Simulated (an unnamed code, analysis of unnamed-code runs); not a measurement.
## Li2O (Fm-3m): V_O (F centre), q = 0

Aim: the structure, spin and electronic states of V_O (F centre) in Li2O (Fm-3m) with charge 0. The model is a cell of 96 host atoms with 1 O taken out.

Method: plane-wave PAW DFT, r2SCAN; relaxation and single points of a defect supercell, in the unnamed code.

### Step 1. Set-up

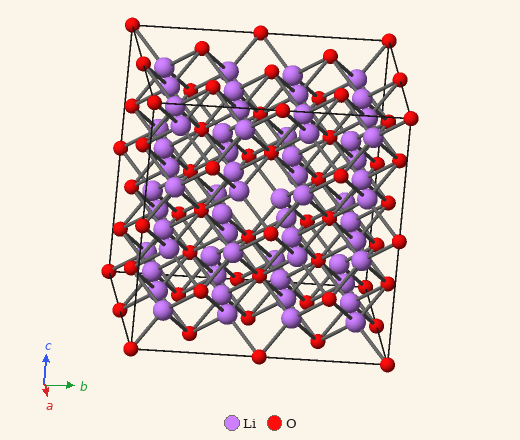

The cell as given, slightly off an axis (lithium purple, oxygen red). Some periodic images of atoms are drawn too.

The cell holds 95 atoms: 64 Li and 31 O. Cell: a = 9.146 Å, b = 9.146 Å, c = 9.146 Å, α = 90.0°, β = 90.0°, γ = 90.0°. It derives from Li2O (space group Fm-3m). Nearest the centre at fractional (0.500, 0.500, 0.500): Li4 at 1.98 Å, Li20 at 1.98 Å, Li31 at 1.98 Å, Li39 at 1.98 Å, Li54 at 1.98 Å, Li62 at 1.98 Å, Li89 at 1.98 Å, Li73 at 1.98 Å.

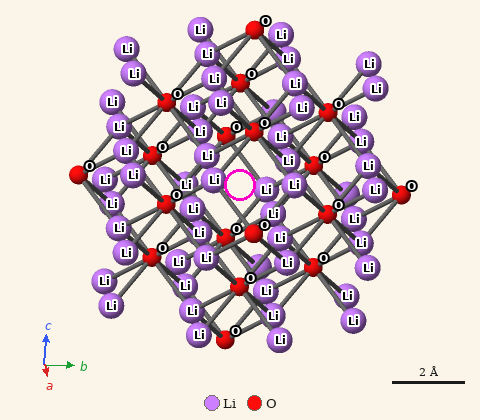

The atoms within 5 Å of the centre. A ring marks the centre wherever it is empty.

Screening for the image-charge correction: ε∞ = 2.93, ε0 = 6.74, computed on the host (DFPT, PBEsol, on the LDA cell), and a cell off the functional's own equilibrium shifts the ionic part.

The cell's shortest repeat is 9.1 Å.

### Step 2. Relaxation, r2SCAN

Random displacements of about 0.05 Å break the site symmetry at the start, so that the relaxation can reach a distorted minimum if there is one. Forces are taken at the zone centre alone.

The input, q0.relax_smeared/input.yaml:

```yaml
crystal:
  lattice:
    - [4.57281668, 0.0, 0.0]
    - [0.0, 4.57281668, 0.0]
    - [0.0, 0.0, 4.57281668]
  atoms:
    - { symbol: Li, position: [0.25, 0.25, 0.75] }
    - { symbol: Li, position: [0.25, 0.75, 0.25] }
    - { symbol: Li, position: [0.75, 0.25, 0.25] }
    - { symbol: Li, position: [0.75, 0.75, 0.75] }
    - { symbol: Li, position: [0.25, 0.25, 0.25] }
    - { symbol: Li, position: [0.25, 0.75, 0.75] }
    - { symbol: Li, position: [0.75, 0.25, 0.75] }
    - { symbol: Li, position: [0.75, 0.75, 0.25] }
    - { symbol: O, position: [0.0, 0.0, 0.0] }
    - { symbol: O, position: [0.0, 0.5, 0.5] }
    - { symbol: O, position: [0.5, 0.0, 0.5] }
    - { symbol: O, position: [0.5, 0.5, 0.0] }
  supercell: [2, 2, 2]
  defects: [{ vacancy: 92 }]
basis:
  ecutwfc: 500
  xc_grid: 2
hamiltonian:
  xc: r2scan
kpoints:
  mp_grid: { grid: [1, 1, 1] }
scf:
  occupations: { method: fermi_dirac, width: 0.01 }
  max_iter: 100
output:
  forces: true
  charged_corrections: { epsilon: 2.93, static_epsilon: 6.74 }
relax:
  f_tol: 0.01
  max_steps: 80
  random_displacement: { amplitude: 0.05, seed: 8 }
checkpoint:
  write: "../q0.relax_smeared.run"
  compress: false
  write_wavefunctions: true
  write_every: 100000
```

Launch:

```sh
$ dft run input.yaml --threads 4 --pin off --max-ram 7536MiB --backend cpu --events-out ev --progress --plain --runs-dir out
```

Numbers of over 12 decimals in the logs are rounded to 6 here.

What it wrote:

```text
[... repeated set-up lines and file paths are left out, and long positions are rounded to six places ...]
Engine: dft, x86_64-unknown-linux-gnu
Pseudopotentials: kind: paw
Pseudopotential: Li, paw, valence charge 3, recommended cutoff 500 eV (meta_gga), Li.paw
Pseudopotential: O, paw, valence charge 6, recommended cutoff 500 eV (meta_gga), O.paw
Functional definition: r2SCAN
  parameter k0 = 0.174
  parameter k1 = 0.065
  parameter a1 = 4.9479
  exchange = r2scan_x(k0 = k0, k1 = k1, a1 = a1)
  correlation = r2scan_c
Crystal: 95 atoms, lattice volume = 764.965 Å³
Basis set: ecut = 500 eV, 19549 PW (Γ), exchange–correlation on 144×144×144 points (8 copies of the dense FFT grid, shifted against one another)
Bands: 284, of which v1, the nominal top of the filled ones, is band 189 counted from 1 (188 counted from 0)
Symmetry: 1 space group operations
k-points: 1
Non-local potential: Li, projectors of the file, l = 0: 3, l = 1: 2, l = 2: 1
Non-local potential: O, projectors of the file, l = 0: 2, l = 1: 2, l = 2: 1
PAW form: soft (Blöchl's): semilocal exchange-correlation on the pseudo side does not see the compensation charge
PAW frozen core: O, regenerated for the run's functional (the file was generated under x = pbe(κ = 0.804, μ = 0.219515), c = pbe(β = 0.066725))
PAW one-centre angular grid: Li, 302 points (default); XC on 327 of its mesh's 2665 points in the sphere
PAW one-centre angular grid: O, 302 points (default); XC on 160 Gauss nodes
Initial density: superposition of atomic densities (neutral atoms: chi_scale 0, normalization atom), corrected by the library's trained network
Initial wavefunctions: pseudopotential atomic-orbital guess
Functional: x = r2scan, c = r2scan; τ floored in thin density (d = 2e-4 eV/Å³)
SCF iter   1: F=—  HF=-30852.946006 eV  |F-HF|=—  |Δ(HF+E_count)|=         —  Δρ=6.51e-3  dr2=3.88e-1  dr2_τ=1.94e0  ethr=1.77e-3  ⟨swp⟩=6.0  Hψ=1265  notcnv=0  defer=42
preconditioner: auto → Resta (q_TF=auto, 2.426 Å⁻¹)  ε∞=2.6  [insulator: Δε(μ)=3.418 eV  Ē_g=16.536 eV  σ=0.010 eV  W_gap=1.00  n_scr=178 (ndim 8)  ℏωp=21.2 eV  f_vac=0.000  D(μ)=0.00/eV (n_scr^D=0)  ε∞_Penn≈2.6]
SCF iter   2: F=—  HF=-30855.982133 eV  |F-HF|=—  |Δ(HF+E_count)|=    3.04e0  Δρ=4.02e-3  dr2=9.20e-2  dr2_τ=8.04e-3  ethr=1.03e-4  ⟨swp⟩=3.0  Hψ=530  notcnv=0  defer=88
SCF iter   3: F=—  HF=-30855.976357 eV  |F-HF|=—  |Δ(HF+E_count)|=   5.78e-3  Δρ=9.06e-4  dr2=7.48e-3  dr2_τ=8.65e-4  ethr=2.43e-5  ⟨swp⟩=4.0  Hψ=303  notcnv=0  defer=88
SCF iter   4: F=—  HF=-30855.975710 eV  |F-HF|=—  |Δ(HF+E_count)|=   6.47e-4  Δρ=3.70e-4  dr2=7.97e-4  dr2_τ=1.18e-4  ethr=1.98e-6  ⟨swp⟩=2.0  Hψ=311  notcnv=0  defer=88
SCF iter   5: F=—  HF=-30855.976386 eV  |F-HF|=—  |Δ(HF+E_count)|=   6.76e-4  Δρ=1.07e-4  dr2=6.64e-5  dr2_τ=9.55e-6  ethr=2.11e-7  ⟨swp⟩=2.0  Hψ=392  notcnv=0  defer=88
SCF iter   6: F=—  HF=-30855.976401 eV  |F-HF|=—  |Δ(HF+E_count)|=   1.54e-5  Δρ=4.21e-5  dr2=1.38e-5  dr2_τ=1.30e-6  ethr=1.76e-8  ⟨swp⟩=2.0  Hψ=321  notcnv=0  defer=88
SCF iter   7: F=-30855.976400 eV  HF=-30855.976400 eV  |F-HF|=5.95e-8  |Δ(HF+E_count)|=   1.41e-6  Δρ=8.03e-6  dr2=3.93e-7  dr2_τ=3.44e-8  ethr=6.61e-10  ⟨swp⟩=2.0  Hψ=797  notcnv=0
SCF 1 converged in 7 iterations: F = -30855.976400 eV  dr2 = 3.93e-7
  greatest PAW one-centre occupation: 0.999 electrons in one spin orbital (limit 2), on the Li atom at site 37 (counted from 0), in its partial waves of l = 0
relax step   1: F+E_penalty+E_count = -30855.97639978 eV  Δ(F+E_penalty+E_count) = +0.000e0 eV  max|allowed force component| = 6.338e-1 eV/Å  Δτ_max = 0.0000 Å  (7 SCF iters, dr2 threshold 2.50e-6 eV, accepted)
[... the SCF cycles and remarks between the steps are left out from here to the last step ...]
relax step   2: F+E_penalty+E_count = -30856.63857827 eV  Δ(F+E_penalty+E_count) = -6.622e-1 eV  max|allowed force component| = 4.089e-1 eV/Å  Δτ_max = 0.0735 Å  (5 SCF iters, dr2 threshold 2.51e-5 eV, accepted)
relax step   3: F+E_penalty+E_count = -30857.00243500 eV  Δ(F+E_penalty+E_count) = -3.639e-1 eV  max|allowed force component| = 1.005e-2 eV/Å  Δτ_max = 0.0618 Å  (7 SCF iters, dr2 threshold 1.05e-5 eV, accepted)
relax step   4: F+E_penalty+E_count = -30857.00243550 eV  Δ(F+E_penalty+E_count) = -5.024e-7 eV  max|allowed force component| = 1.002e-2 eV/Å  Δτ_max = 0.0000 Å  (3 SCF iters, accepted)
SCF iter   1: F=—  HF=-30857.001941 eV  |F-HF|=—  |Δ(HF+E_count)|=         —  Δρ=3.77e-4  dr2=4.43e-4  dr2_τ=1.31e-3  ethr=3.43e-6  ⟨swp⟩=5.0  Hψ=691  notcnv=0  defer=88
SCF iter   2: F=—  HF=-30857.002291 eV  |F-HF|=—  |Δ(HF+E_count)|=   3.51e-4  Δρ=2.06e-4  dr2=1.35e-4  dr2_τ=1.70e-5  ethr=1.17e-7  ⟨swp⟩=3.0  Hψ=452  notcnv=0  defer=88
SCF iter   3: F=—  HF=-30857.002425 eV  |F-HF|=—  |Δ(HF+E_count)|=   1.33e-4  Δρ=2.74e-5  dr2=4.12e-6  dr2_τ=7.56e-7  ethr=3.58e-8  ⟨swp⟩=2.0  Hψ=279  notcnv=0  defer=88
SCF iter   4: F=—  HF=-30857.003161 eV  |F-HF|=—  |Δ(HF+E_count)|=   7.37e-4  Δρ=9.14e-6  dr2=3.82e-7  dr2_τ=5.33e-8  ethr=1.09e-9  ⟨swp⟩=3.0  Hψ=436  notcnv=0  defer=88
SCF iter   5: F=-30857.003162 eV  HF=-30857.003161 eV  |F-HF|=3.55e-8  |Δ(HF+E_count)|=   3.08e-7  Δρ=3.54e-6  dr2=4.86e-8  dr2_τ=9.20e-9  ethr=2.65e-11  ⟨swp⟩=3.0  Hψ=666  notcnv=0
SCF 5 converged in 5 iterations: F = -30857.003162 eV  dr2 = 4.86e-8
relax step   5: F+E_penalty+E_count = -30857.00316153 eV  Δ(F+E_penalty+E_count) = -7.260e-4 eV  max|allowed force component| = 6.834e-4 eV/Å  Δτ_max = 0.0052 Å  (5 SCF iters, accepted)
NSCF: frozen V_eff on 1 k-points
the search or the solves at the SCF's close may have found levels that the self-consistency loop had missed (the run counts none). By its estimate they hold under 1e-12 electrons; where the run keeps them, the occupations were computed again with them
the band table was solved once a step of the walk had ended and its energy, with any forces and stress, was formed, with the checks that follow a solve (1266 applications of the Hamiltonian). They found nothing against the state; [...]
iter 1 solved again at ethr=1.30e-11 eV; its pass at ethr=3.10e-3 eV (dr2=4.91e-8 eV) is discarded
SCF iter   1: F=—  HF=-30857.003161 eV  |F-HF|=—  |Δ(HF+E_count)|=         —  Δρ=3.55e-6  dr2=4.86e-8  dr2_τ=9.21e-9  ethr=1.30e-11  ⟨swp⟩=1.0  Hψ=784  notcnv=0
SCF iter   2: F=-30857.003162 eV  HF=-30857.003162 eV  |F-HF|=1.78e-8  |Δ(HF+E_count)|=   3.17e-8  Δρ=1.86e-6  dr2=1.23e-8  dr2_τ=2.30e-9  ethr=1.29e-11  ⟨swp⟩=3.0  Hψ=567  notcnv=0
SCF 6 converged in 2 iterations: F = -30857.003162 eV  dr2 = 1.23e-8
NSCF: frozen V_eff on 1 k-points
the band table was solved once a step of the walk had ended and its energy, with any forces and stress, was formed, with the checks that follow a solve (910 applications of the Hamiltonian). They found nothing against the state; [...]
SCF converged after 2 iterations
Free energy (F): -30857.003162 eV
Harris-Foulkes:  -30857.003162 eV  (|F-HF|=1.78e-8)
Internal energy: -30857.003162 eV  (E = F + TS)
E sigma→0 (E₀):  -30857.003162 eV
Fermi energy:    6.978066 eV
--- Per-component energies (eV) ---
  E_band       = -5862.867856
  E_kinetic    = 7011.626780
  E_local      = -18122.025600  (includes V_loc(G=0)·N_el)
  E_nonlocal   = -646.705983
  E_hartree    = 6068.338791
  E_xc         = -3023.939703
  E_vxc        = -4354.417055  (∫ρ·V_xc dr)
  E_paw        = -6361.251273  (= ΣΔE_a)
  E_vpaw       = -2169.827345  (= ΣTr[D̂ρ^β])
  E_aug_tail   = 0.028086  (compensation charges beyond the density's cutoff)
  E_vtau       = 281.776221  (kinetic-family band-sum trace: ∫τ·v_τ [+ j·A + Jᵃ·Aᵃ] dr)
  E_ewald      = -15782.084090
  E_core_change = -0.990168  (= ΣΔE_core)
  E_smearing   = -0.000000  (= −TS)
  E_closure    = -0.000000  (closes the sum)
  Σ components = -30857.003162   (vs F -30857.003162, Δ=0.00e0)
--- Forces (eV/Å), atoms counted from 1 ---
  atom   1  Li     0.00041144    -0.00000270    -0.00009268
  atom   2  Li     0.00046986    -0.00023948    -0.00024013
  [... 1 atom left out ...]
  atom   4  Li     0.00039635     0.00010076     0.00028025
  [... 15 atoms left out ...]
  atom  20  Li     0.00010396     0.00017518    -0.00019605
  [... 10 atoms left out ...]
  atom  31  Li     0.00081430    -0.00006444     0.00021344
  [... 7 atoms left out ...]
  atom  39  Li     0.00047752    -0.00038266    -0.00044101
  [... 7 atoms left out ...]
  atom  47  O     -0.00006414    -0.00002245     0.00042919
  [... 6 atoms left out ...]
  atom  54  Li     0.00017989    -0.00041420     0.00042551
  [... 3 atoms left out ...]
  atom  58  O      0.00055962    -0.00026687    -0.00016505
  [... 3 atoms left out ...]
  atom  62  Li    -0.00005903     0.00038451     0.00017737
  [... 10 atoms left out ...]
  atom  73  Li     0.00055221    -0.00062630    -0.00008550
  [... 15 atoms left out ...]
  atom  89  Li    -0.00028388    -0.00001529    -0.00054705
  [... 6 atoms left out ...]
  max |Σ_I F_I| component: 3.65e-2 eV/Å
--- Band table (eV) ---
  k-point 0: bands = ["-41.4826", "-41.4255", "-41.4255", "-41.4154", [... 276 left out ...] "17.3766", "17.3832", "17.3832", "17.3833"]
--- Relaxed structure (5 steps of the walk, 5 accepted, 0 SCFs on fresh bases) ---
  F+E_penalty+E_count = -30857.00316153 eV   max|allowed force component| = 6.834e-4 eV/Å
  atoms:
    - { symbol: Li, position: [0.124176, 0.124811, 0.375030] }
    - { symbol: Li, position: [0.124171, 0.375090, 0.124761] }
    [... 1 atom left out ...]
    - { symbol: Li, position: [0.369106, 0.369781, 0.369711] }
    [... 15 atoms left out ...]
    - { symbol: Li, position: [0.369129, 0.369793, 0.630389] }
    [... 10 atoms left out ...]
    - { symbol: Li, position: [0.369080, 0.630456, 0.369719] }
    [... 7 atoms left out ...]
    - { symbol: Li, position: [0.369121, 0.630472, 0.630401] }
    [... 7 atoms left out ...]
    - { symbol: O, position: [0.247973, 0.500112, 0.751564] }
    [... 6 atoms left out ...]
    - { symbol: Li, position: [0.629782, 0.369813, 0.369707] }
    [... 3 atoms left out ...]
    - { symbol: O, position: [0.499466, 0.248621, 0.248548] }
    [... 3 atoms left out ...]
    - { symbol: Li, position: [0.629801, 0.369766, 0.630382] }
    [... 10 atoms left out ...]
    - { symbol: Li, position: [0.629755, 0.630487, 0.369742] }
    [... 15 atoms left out ...]
    - { symbol: Li, position: [0.629805, 0.630444, 0.630418] }
    [... 6 atoms left out ...]
```

Elapsed: 39 s, on 4 threads of Intel Xeon Platinum 8375C at 2.90GHz (Ice Lake), shared host; peak memory 1.4 GiB; 2.4 min of CPU time.

Relaxation path:

| step | energy less that of the first step (eV) | largest force component (eV/Å) |
| --- | --- | --- |
| 1 | 0.0000 | 0.6338 |
| 2 | -0.6622 | 0.4089 |
| 3 | -1.0260 | 0.0100 |
| 4 | -1.0260 | 0.0100 |
| 5 | -1.0268 | 0.0007 |

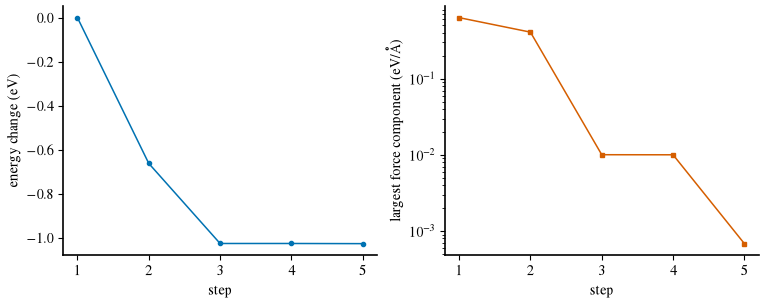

Energy and largest force along the relaxation.

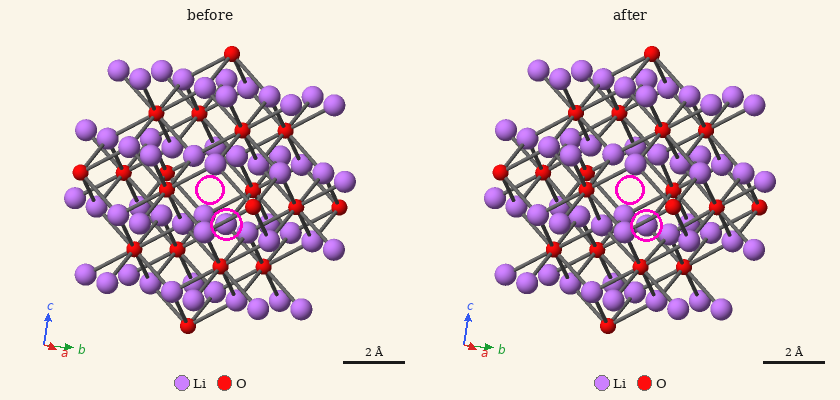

Before and after: the atoms that start within 5 Å of the centre. Li31, which moves most, is ringed if it is among them. A ring with no atom in it marks the empty centre.

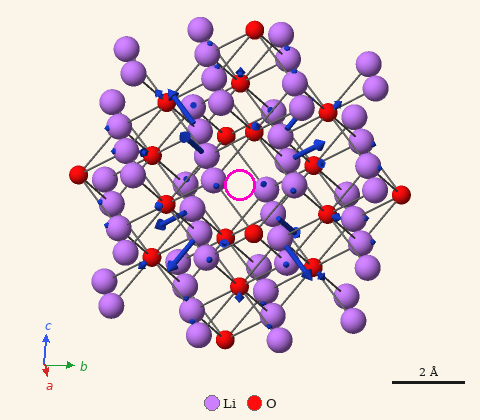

Displacements in the relaxation from the typed sites near the centre, exaggerated, the mean shift taken out; the longest in the cell stands for 0.08 Å. A ring marks the centre wherever it is empty.

The atoms that moved most (Å, from the sites as typed, ahead of the random displacement, the mean shift of all atoms taken out):

| atom | dx | dy | dz | length |
| --- | --- | --- | --- | --- |
| Li31 | -0.049 | 0.049 | -0.049 | 0.085 |
| Li39 | -0.049 | 0.049 | 0.049 | 0.085 |
| Li4 | -0.049 | -0.049 | -0.049 | 0.085 |
| Li89 | 0.049 | 0.049 | 0.049 | 0.085 |
| Li20 | -0.049 | -0.049 | 0.049 | 0.084 |
| Li62 | 0.049 | -0.049 | 0.049 | 0.084 |
| Li73 | 0.048 | 0.049 | -0.049 | 0.084 |
| Li54 | 0.049 | -0.048 | -0.049 | 0.084 |

The largest force component ends at 0.0007 eV/Å, within the tolerance of 0.01 eV/Å. The energy fell by 1.03 eV, counted from the randomly displaced start.

Neighbours of the ideal centre at the end:

| atom | distance (Å) |
| --- | --- |
| Li54 | 2.061 |
| Li62 | 2.061 |
| Li73 | 2.062 |
| Li89 | 2.063 |
| Li4 | 2.067 |
| Li20 | 2.067 |
| Li31 | 2.068 |
| Li39 | 2.069 |

(Part 1 of 2 ends here.)

[Logs are printed without paths, hosts, clocks, repeated set-up lines and the standing remarks that a program may print on its own settings, such as how far it seeks lower states.]

[Hosts, paths, dates, database ids (printed as entryN), source tags and the programs' standing remarks are cut or masked in the printed files.]

[A defect's name tells the site on which it was built; relaxed atoms can leave that site.]

[For some hosts the program warned that the k-mesh of the response run may be too coarse for force constants and the static dielectric constant; such warnings are not shown here.]
